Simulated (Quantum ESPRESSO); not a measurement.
# Zone-centre vibrations of SnS₂

SnS₂ (space group P6₃mc, No. 186); a = 3.636 Å and c = 11.403 Å. Zone-centre modes computed with LDA in Quantum ESPRESSO (a plane-wave cutoff of 980 eV and 6 × 6 × 2 k-points), at the computed lattice constants. Each line is drawn with a width of 10 cm⁻¹, chosen for the plot; the lines are those of transverse modes, and the longitudinal ones of polar modes lie higher.

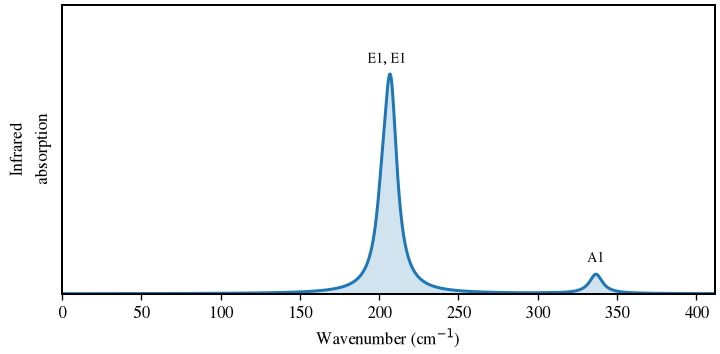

Of the 18 modes at the zone centre three are acoustic. The other 15 lie at ten frequencies. The strongest infrared line is the E1 one at 207.2 cm⁻¹.

| frequency (cm⁻¹) | modes | infrared (strongest = 100) |
| --- | --- | --- |
| 30.8 | 2 | 0 |
| 46.9 | 1 | 0 |
| 193.1 | 2 | 0 |
| 202.4 | 2 | 28 |
| 207.2 | 2 | 100 |
| 216.5 | 2 | 0 |
| 304.5 | 1 | 0.1 |
| 305.2 | 1 | 0 |
| 336.7 | 1 | 10 |
| 349.8 | 1 | 0 |

This is not the usual form of SnS₂, which has the space group P3̄m1.

Wall times in the study that this comes from, which may hold more runs than are used here (LDA, SnS2, 6 atoms, k-mesh 6×6×2, cutoff 72 Ry), on shared hosts:

| program | run | hardware | wall time |
| --- | --- | --- | --- |
| Quantum ESPRESSO's pw.x | SCF | 4 MPI ranks of Arm Neoverse V2 | 24 s |
| Quantum ESPRESSO's ph.x | phonons by linear response | 4 MPI ranks of Arm Neoverse V2 | 24 min |
| Quantum ESPRESSO's dynmat.x | zone-centre modes, IR and Raman | 1 thread of Arm Neoverse V2 | 0.46 s |

Each time is that of one step. Some steps read the files of earlier runs, which need not all be listed here.

[This study's Quantum ESPRESSO runs used version 7.5.]
